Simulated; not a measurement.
**AlH4ClO3: geometry relaxation**

The run: geometry relaxation of AlH4ClO3. Method and program: RKS PBE0-D4/def2-SVP.

The input holds or restrains some coordinates. Figures and captions count atoms from 1; the log counts them from 0 in places.

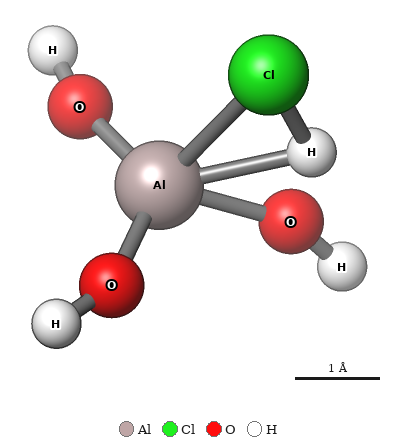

The input geometry (ball-and-stick view, seen at a tilt). Sticks mark near contacts. Bond lengths as drawn: Al–Cl 2.27 Å, Al–H 1.89 Å, Al–O 1.64 to 1.76 Å, Cl–H 1.46 Å and H–O 0.94 to 0.95 Å.

## The input
```yaml
crystal:
  periodic: [false, false, false]
  atoms:
    - {symbol: Al, position_ang: [-0.289100, 0.020100, 0.135600]}
    - {symbol: Cl, position_ang: [1.011000, -1.833300, 0.334300]}
    - {symbol: O, position_ang: [-1.507200, -0.396100, -0.895400]}
    - {symbol: O, position_ang: [-0.512700, 0.705700, 1.612300]}
    - {symbol: H, position_ang: [1.388500, -0.638900, -0.418600]}
    - {symbol: O, position_ang: [1.115300, 0.567100, -0.764300]}
    - {symbol: H, position_ang: [-2.396400, -0.607100, -1.124000]}
    - {symbol: H, position_ang: [-0.394600, 1.043200, 2.483300]}
    - {symbol: H, position_ang: [1.585100, 1.139300, -1.363200]}
basis:
  gaussian: {orbitals: def2-SVP}
hamiltonian: {xc: pbe0, dispersion: d4}
relax: {f_tol: 0.04, max_steps: 150, escape_saddle: false, constraints: [{distance: [0, 5]}, {distance: [1, 4]}, {distance: [0, 1]}, {distance: [4, 5]}]}
```

Command:
```bash
dft run in.yaml --threads 4 --pin off --events-out ev --progress --plain --max-ram 9574MiB
```

## Log
```
Functional definition: PBE0
  name "PBE0"
  cite "Adamo & Barone, J. Chem. Phys. 110, 6158 (1999) doi:10.1063/1.478522"
  cite "Perdew, Burke & Ernzerhof, Phys. Rev. Lett. 77, 3865 (1996) doi:10.1103/PhysRevLett.77.3865"
  parent pbe
  parameter a = 0.25
  parameter kappa = 0.804
  parameter beta = 0.06672455060314922
  exchange = (1 - a)*pbe_x(kappa = kappa, mu = beta*pi^2/3) + a*exact_x
  correlation = pbe_c(beta = beta)
978 factors; integrals over basis functions are off by at most 3.2e-4 eV
mean field evaluation 1: about -25293.9874 eV, gradient 8.4e1 eV
mean field evaluation 2: about -25278.7132 eV, gradient 1.2e2 eV
mean field evaluation 4: about -25305.8060 eV, gradient 2.1e0 eV
mean field evaluation 8: about -25305.8166 eV, gradient 1.3e-1 eV
mean field -25305.81660908 eV, -929.9716074852 hartree, gradient 6.7e-5 eV, S^2 0.000000; 0 other end points of the search recorded, 0 dependent functions left out
the calculation of the forces begins
reference -25305.81663747 eV, -929.9716085285 hartree; 29, 29 occupied and 69, 69 virtual orbitals, 978 factors
relax step   1: F+E_penalty+E_count = -25305.97677409 eV  Δ(F+E_penalty+E_count) = +0.000e0 eV  max|allowed force component| = 1.027e0 eV/Å  Δτ_max = 0.0000 Å  (24 SCF iters, accepted)
  distance Al 0 - O 5 held at 1.755383 Å   reaction = -5.2754e-1 eV/Å
  distance Cl 1 - H 4 held at 1.461491 Å   reaction = -9.9732e-1 eV/Å
  distance Al 0 - Cl 1 held at 2.272627 Å   reaction = -5.7799e-1 eV/Å
  distance H 4 - O 5 held at 1.283971 Å   reaction = +5.2526e-1 eV/Å
these checks for a lower state are left out or cut short: starts, cluster_reference, orbital_swaps, neighbouring_geometries, increment
978 factors; integrals over basis functions are off by at most 3.0e-4 eV
mean field evaluation 16: about -25305.8956 eV, gradient 4.0e0 eV
mean field -25305.93184724 eV, -929.9758424094 hartree, gradient 1.8e-5 eV, S^2 0.000000; 0 other end points of the search recorded, 0 dependent functions left out
[... from here on the field's lines of each further geometry are left out, up to the last ...]
relax step   2: F+E_penalty+E_count = -25306.09127268 eV  Δ(F+E_penalty+E_count) = -1.145e-1 eV  max|allowed force component| = 5.010e-1 eV/Å  Δτ_max = 0.1027 Å  (25 SCF iters, accepted)
relax step   3: F+E_penalty+E_count = -25306.12700414 eV  Δ(F+E_penalty+E_count) = -3.573e-2 eV  max|allowed force component| = 3.068e-1 eV/Å  Δτ_max = 0.0729 Å  (25 SCF iters, accepted)
relax step   4: F+E_penalty+E_count = -25306.21511296 eV  Δ(F+E_penalty+E_count) = -8.811e-2 eV  max|allowed force component| = 1.176e0 eV/Å  Δτ_max = 0.2000 Å  (30 SCF iters, accepted)
relax step   5: F+E_penalty+E_count = -25306.25109514 eV  Δ(F+E_penalty+E_count) = -3.598e-2 eV  max|allowed force component| = 7.569e-1 eV/Å  Δτ_max = 0.0412 Å  (26 SCF iters, accepted)
relax step   6: F+E_penalty+E_count = -25306.33853118 eV  Δ(F+E_penalty+E_count) = -8.744e-2 eV  max|allowed force component| = 4.080e-1 eV/Å  Δτ_max = 0.2000 Å  (27 SCF iters, accepted)
relax step   7: F+E_penalty+E_count = -25306.35092467 eV  Δ(F+E_penalty+E_count) = -1.239e-2 eV  max|allowed force component| = 2.174e-1 eV/Å  Δτ_max = 0.2000 Å  (27 SCF iters, accepted)
relax step   8: F+E_penalty+E_count = -25306.35955068 eV  Δ(F+E_penalty+E_count) = -8.626e-3 eV  max|allowed force component| = 1.323e-1 eV/Å  Δτ_max = 0.1282 Å  (26 SCF iters, accepted)
the calculation of the forces begins
reference -25306.20456447 eV, -929.9858645828 hartree; 29, 29 occupied and 69, 69 virtual orbitals, 978 factors
relax step   9: F+E_penalty+E_count = -25306.36357179 eV  Δ(F+E_penalty+E_count) = -4.021e-3 eV  max|allowed force component| = 2.728e-2 eV/Å  Δτ_max = 0.0321 Å  (25 SCF iters, accepted)
```

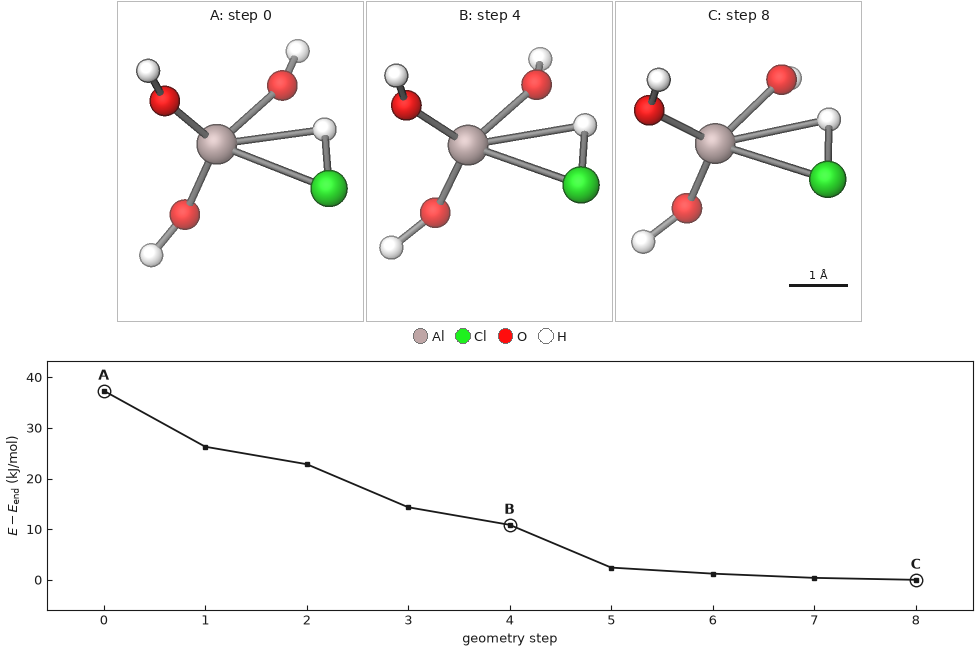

Frames of the restrained relaxation (ball-and-stick view, seen at a tilt) above the curves, on which the letters mark them (the first geometry is step 0 here and step 1 in the log).

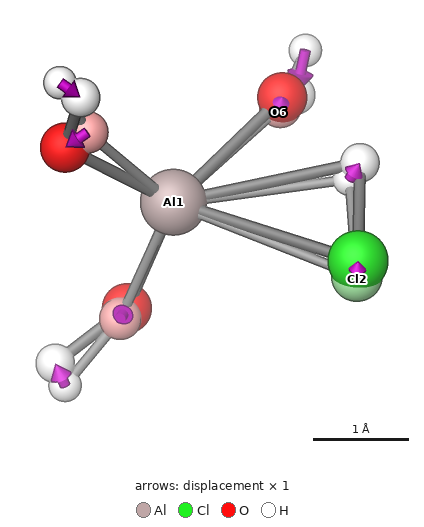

Start (faint) and end (solid) with the displacements as pink arrows, at true length (ball-and-stick view, seen at a tilt). The two geometries are laid on each other by the best rigid fit. H9 moves most after the best rigid fit: 0.50 Å. By element the largest moves are H 0.50 Å, O 0.29 Å, Cl 0.18 Å, Al 0.02 Å. Distances before and after: Al1–H5 1.886 → 2.008 Å, Al1–O4 1.643 → 1.700 Å, Al1–O3 1.649 → 1.704 Å, O3–H7 0.942 → 0.958 Å. Among the angles that change: Al1–O4–H8 164.5° → 127.6°, Al1–O6–H9 154.7° → 122.0°, Al1–O3–H7 154.9° → 123.1°. Over 8 geometry steps the energy falls by 37.3 kJ/mol. Largest force component: 1 eV/Å at the start, 0.027 eV/Å at the end. (Atoms are counted from 1 in the order of the input.)

```
  distance Al 0 - O 5 held at 1.755383 Å   reaction = -1.4726e0 eV/Å
  distance Cl 1 - H 4 held at 1.461491 Å   reaction = -1.2979e0 eV/Å
  distance Al 0 - Cl 1 held at 2.272627 Å   reaction = -7.6736e-1 eV/Å
  distance H 4 - O 5 held at 1.283971 Å   reaction = +3.8091e-1 eV/Å
978 factors; integrals over basis functions are off by at most 3.2e-4 eV
mean field -25306.20453681 eV, -929.9858635663 hartree, gradient 1.1e-5 eV, S^2 0.000000; 1 other end points of the search recorded, 0 dependent functions left out
the calculation of the forces begins
reference -25306.20456447 eV, -929.9858645828 hartree; 29, 29 occupied and 69, 69 virtual orbitals, 978 factors
Total energy: -25306.36359945 eV, -929.9917090105 hartree
Atom 0 at    -0.276410     0.030421     0.124659 Å, force    -1.695637     0.130818     0.523569 eV/Å
Atom 1 at     1.109383    -1.742550     0.442441 Å, force     0.039412    -1.630002     0.794318 eV/Å
Atom 2 at    -1.414430    -0.259321    -1.110188 Å, force    -0.004897    -0.015167     0.005566 eV/Å
Atom 3 at    -0.796372     0.702553     1.596763 Å, force     0.015684    -0.010806    -0.017011 eV/Å
Atom 4 at     1.581565    -0.588131    -0.319344 Å, force     0.279376     1.379217    -0.757748 eV/Å
Atom 5 at     1.201742     0.597437    -0.633582 Å, force     1.367392     0.137445    -0.539255 eV/Å
Atom 6 at    -2.347382    -0.392265    -0.940491 Å, force    -0.003788     0.000155    -0.003655 eV/Å
Atom 7 at    -0.292525     0.803007     2.403269 Å, force     0.006938    -0.003848    -0.007264 eV/Å
Atom 8 at     1.234329     0.848848    -1.563527 Å, force    -0.004481     0.012188     0.001479 eV/Å
Dipole moment:     0.282327     0.075665    -0.106212 e Å
```

## Trajectory as extended XYZ (Å, eV, eV/Å), 9 frames, from step=1 to step=9
```
9
Properties=species:S:1:pos:R:3:forces:R:3 step=1 energy=-25305.97677
Al   -0.2891    0.0201    0.1356   -0.9656   0.3432   0.2982
Cl    1.0110   -1.8333    0.3343    0.1071  -1.0938   0.4856
O    -1.5072   -0.3961   -0.8954   -0.3387  -0.0468  -0.6529
O    -0.5127    0.7057    1.6123   -0.3195   0.3506   0.5084
H     1.3885   -0.6389   -0.4186    1.1730   1.0204  -0.9985
O     1.1153    0.5671   -0.7643    0.6139  -0.6402   0.1952
H    -2.3964   -0.6071   -1.1240   -0.3443  -0.0493   0.1019
H    -0.3946    1.0432    2.4833    0.0971   0.0579   0.2128
H     1.5851    1.1393   -1.3632   -0.0230   0.0580  -0.1508
9
Properties=species:S:1:pos:R:3:forces:R:3 step=2 energy=-25306.09127
Al   -0.3004    0.0038    0.1381   -0.9859   0.2424   0.3350
Cl    1.0456   -1.8177    0.3251    0.0967  -1.4037   0.6192
O    -1.5353   -0.3852   -0.9026   -0.2554  -0.0495  -0.5010
O    -0.5316    0.7126    1.6152   -0.2692   0.2472   0.3439
H     1.4889   -0.6516   -0.4362    0.4690   1.2809  -0.7743
O     1.1157    0.5354   -0.7528    1.1480  -0.3561  -0.2339
H    -2.4365   -0.5780   -1.1191   -0.0999   0.0105   0.1898
H    -0.4131    1.0553    2.4875    0.0864  -0.0198   0.0426
H     1.5665    1.1253   -1.3552   -0.1897   0.0481  -0.0214
9
Properties=species:S:1:pos:R:3:forces:R:3 step=3 energy=-25306.12700
Al   -0.2993   -0.0169    0.1332   -1.2590   0.3154   0.4679
Cl    1.0811   -1.8124    0.3224    0.0704  -1.5854   0.7042
O    -1.5562   -0.3738   -0.9163    0.0258  -0.0279  -0.3068
O    -0.5510    0.7163    1.6113   -0.2123   0.0569   0.0039
H     1.5614   -0.6597   -0.4369    0.1275   1.3629  -0.6774
O     1.1275    0.5092   -0.7436    1.3714  -0.1254  -0.4568
H    -2.4721   -0.5436   -1.0996    0.0147   0.0310   0.2413
H    -0.4324    1.0604    2.4843    0.1012  -0.0535  -0.0049
H     1.5410    1.1206   -1.3548   -0.2397   0.0261   0.0288
9
Properties=species:S:1:pos:R:3:forces:R:3 step=4 energy=-25306.21511
Al   -0.2620    0.0027    0.0930   -1.5271   0.2630   0.9528
Cl    1.0881   -1.8068    0.3530    0.1156  -1.6106   0.6973
O    -1.5033   -0.3384   -1.0135   -0.9499  -0.1349  -0.1589
O    -0.6674    0.7299    1.5663   -0.1034  -0.0066  -0.1507
H     1.6344   -0.7023   -0.4327    0.0820   1.1371  -0.5488
O     1.2290    0.4871   -0.6965    1.1856   0.9586  -1.1954
H    -2.4645   -0.4747   -0.9120    1.1763   0.2105   0.0655
H    -0.4719    0.9855    2.4632    0.1381  -0.1345  -0.2499
H     1.4174    1.1170   -1.4209   -0.1173  -0.6825   0.5880
9
Properties=species:S:1:pos:R:3:forces:R:3 step=5 energy=-25306.25109
Al   -0.2643   -0.0075    0.1112   -1.4479   0.2947   0.6626
Cl    1.0898   -1.8161    0.3566    0.0879  -1.4861   0.6802
O    -1.4842   -0.3408   -1.0167   -0.6743  -0.1075  -0.2049
O    -0.6658    0.7260    1.5724   -0.1761   0.0320  -0.0107
H     1.5982   -0.6873   -0.4201    0.2420   1.1916  -0.6709
O     1.2078    0.5042   -0.6966    1.2102   0.5694  -0.8564
H    -2.4402   -0.4665   -0.9336    0.7569   0.1295   0.1080
H    -0.4515    0.9842    2.4622    0.1409  -0.1026  -0.1372
H     1.4101    1.1036   -1.4355   -0.1395  -0.5209   0.4293
9
Properties=species:S:1:pos:R:3:forces:R:3 step=6 energy=-25306.33853
Al   -0.2895    0.0118    0.0846   -1.5354   0.1858   0.5416
Cl    1.1013   -1.7477    0.4519    0.0784  -1.5324   0.6989
O    -1.4711   -0.3250   -1.1015   -0.0925   0.0416   0.1144
O    -0.7610    0.6934    1.5647   -0.0027   0.1150   0.2518
H     1.5857   -0.6169   -0.3371    0.3047   1.2423  -0.7359
O     1.1972    0.5606   -0.6704    1.2654   0.2245  -0.5881
H    -2.4042   -0.3934   -0.8812    0.1702  -0.0013  -0.0433
H    -0.3282    0.8353    2.4111   -0.0858  -0.1068  -0.4080
H     1.3697    0.9818   -1.5220   -0.1022  -0.1687   0.1685
9
Properties=species:S:1:pos:R:3:forces:R:3 step=7 energy=-25306.35092
Al   -0.2908    0.0542    0.1390   -1.4633   0.2971   0.6172
Cl    1.0751   -1.7293    0.4834    0.0025  -1.6220   0.8206
O    -1.3988   -0.2057   -1.1219   -0.2174  -0.1117  -0.0270
O    -0.7528    0.7686    1.6135   -0.0179  -0.0818  -0.0194
H     1.5409   -0.6101   -0.3330    0.3345   1.4178  -0.8186
O     1.1865    0.5831   -0.6479    1.3739   0.0966  -0.4696
H    -2.3075   -0.4835   -1.0019    0.0112   0.0467  -0.0011
H    -0.2607    0.7500    2.4350   -0.0284   0.0038  -0.0732
H     1.2080    0.8728   -1.5663    0.0048  -0.0466  -0.0288
9
Properties=species:S:1:pos:R:3:forces:R:3 step=8 energy=-25306.35955
Al   -0.2654    0.0429    0.1244   -1.8215   0.0335   0.5019
Cl    1.1151   -1.7313    0.4578    0.0498  -1.6018   0.7645
O    -1.4083   -0.2471   -1.1068    0.0476  -0.0062  -0.0284
O    -0.8145    0.6765    1.6012    0.0807   0.0736   0.0479
H     1.5756   -0.5854   -0.3237    0.3450   1.3459  -0.7337
O     1.2116    0.6045   -0.6402    1.3128   0.0839  -0.4265
H    -2.3404   -0.3803   -0.9333   -0.0037  -0.0005   0.0056
H    -0.2970    0.7960    2.3971   -0.0173   0.0012   0.0009
H     1.2232    0.8242   -1.5764    0.0065   0.0704  -0.1323
9
Properties=species:S:1:pos:R:3:forces:R:3 step=9 energy=-25306.36357
Al   -0.2764    0.0304    0.1247   -1.6956   0.1308   0.5236
Cl    1.1094   -1.7426    0.4424    0.0394  -1.6300   0.7943
O    -1.4144   -0.2593   -1.1102   -0.0049  -0.0152   0.0056
O    -0.7964    0.7026    1.5968    0.0157  -0.0108  -0.0170
H     1.5816   -0.5881   -0.3193    0.2794   1.3792  -0.7577
O     1.2017    0.5974   -0.6336    1.3674   0.1374  -0.5393
H    -2.3474   -0.3923   -0.9405   -0.0038   0.0002  -0.0037
H    -0.2925    0.8030    2.4033    0.0069  -0.0038  -0.0073
H     1.2343    0.8488   -1.5635   -0.0045   0.0122   0.0015
```

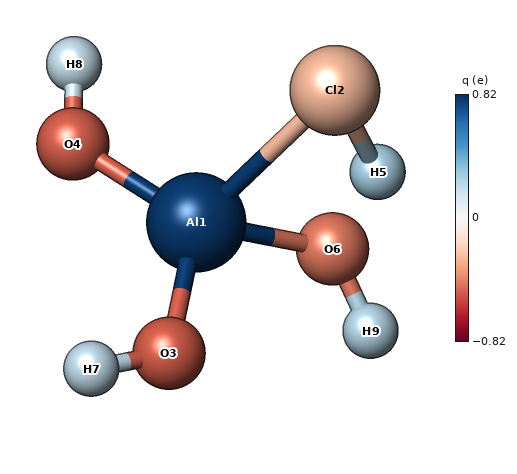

Mulliken charges, as the colour of each atom (ball-and-stick view, seen at a tilt; atoms are numbered from 1 in the order of the input). By element: Al +0.78, Cl −0.26, O −0.49 to −0.42 and H +0.19 to +0.27 e.

## Summary

- outcome: converged under the restraints of the input
- total energy: −25306.3636 eV
- mean-field energy: −25306.2046 eV
- dispersion energy: −0.1590 eV
- SCF solution under orbital rotations: stable
- largest force (length of the vector) at the end, held atoms and coordinates included: 1.814 eV/Å
- dipole moment: 1.49 D
- hardware: 4 threads of Arm Neoverse V1, 23 GiB of memory available, shared host
- wall time: 14 s (CPU time 48 s)
- peak memory: 0.18 GiB
